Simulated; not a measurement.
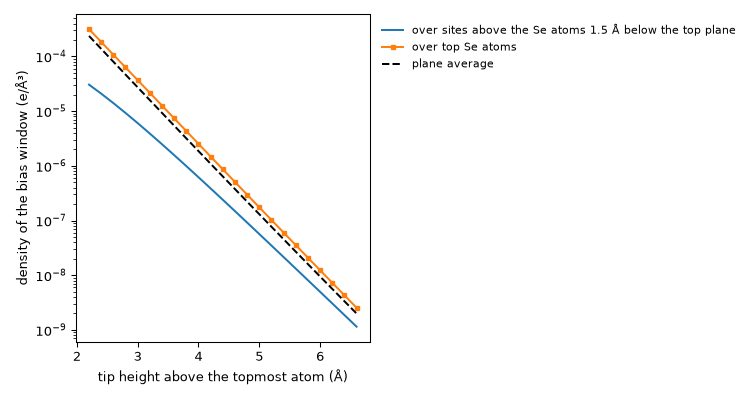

Approach curves over ZrSe2(100) (P-3m1 bulk, 12 atomic planes (those closer than 0.6 Å count as one), 12 Å, Se-terminated) at a sample bias of −1.00 V.

The STM signal is simulated in the Tersoff–Hamann approximation. Bias windows are sharp sums over the levels of the k mesh.

Level of theory: DFT PBE, scalar-relativistic, plane waves, PAW. Cutoff 420 eV, 16 × 10 k-points, Gaussian smearing 0.05 eV, dipole correction. The slab is a cut without reconstruction beyond its cell, at the source's lattice constants, with its lower half held fixed and the rest relaxed. Its faces differ (Se on top, Zr below), so the slab is asymmetric; states at the Fermi level may come from the unlike faces. No spin polarisation. The run warns that the functional's potential is rough in the thin density of the vacuum, where the tip is; weak contrasts and barriers may feel it. On this mesh the free atoms still feel up to 0.09 eV/Å.

```cif
data_structure
_symmetry_space_group_name_H-M 'P 1'
_symmetry_Int_Tables_number 1
_cell_length_a 3.7980
_cell_length_b 6.1920
_cell_length_c 32.0603
_cell_angle_alpha 90.000
_cell_angle_beta 90.000
_cell_angle_gamma 90.000
_cell_volume 753.97
loop_
_atom_site_label
_atom_site_type_symbol
_atom_site_fract_x
_atom_site_fract_y
_atom_site_fract_z
_atom_site_occupancy
Zr1 Zr 0.50000 0.00000 0.31191 1
Se1 Se 0.00000 0.75000 0.34611 1
Se2 Se 0.50000 0.25000 0.38031 1
Zr2 Zr 0.00000 0.00000 0.41451 1
Se3 Se 0.50000 0.75000 0.44870 1
Se4 Se 0.00000 0.25000 0.48290 1
Zr3 Zr 0.50000 0.99858 0.51777 1
Se5 Se 0.00000 0.73109 0.54856 1
Se6 Se 0.50000 0.24386 0.58823 1
Zr4 Zr 0.00000 0.97514 0.61822 1
Se7 Se 0.50000 0.70644 0.65043 1
Se8 Se 0.00000 0.95569 0.69843 1
```

The last single point, restarted from the relaxation's density, took 4 min on 2 threads of Intel(R) Xeon(R) 6975P-C (Granite Rapids), on a shared host, peak memory 3.4 GiB.

Q: How fast does the current decay, and what apparent barrier height does that imply?

A: Near 4 Å the plane average falls as exp(−2.67 z/Å), a factor of 14 per ångström, which gives an apparent barrier of 6.8 eV (0.952 eV Å² times the slope squared). The vacuum level lies 5.42 eV above zero bias. The apparent barrier is above 5.42 eV. At 4 Å the 0.25 eV of states nearest the highest filled state carry 45 % of the density. The value exceeds even the 6.42 eV between the vacuum level and the deepest states of the window, so their depth alone doesn't explain it. States away from the zone centre decay faster, since their momentum along the surface adds to the barrier, and that may account for the rest.
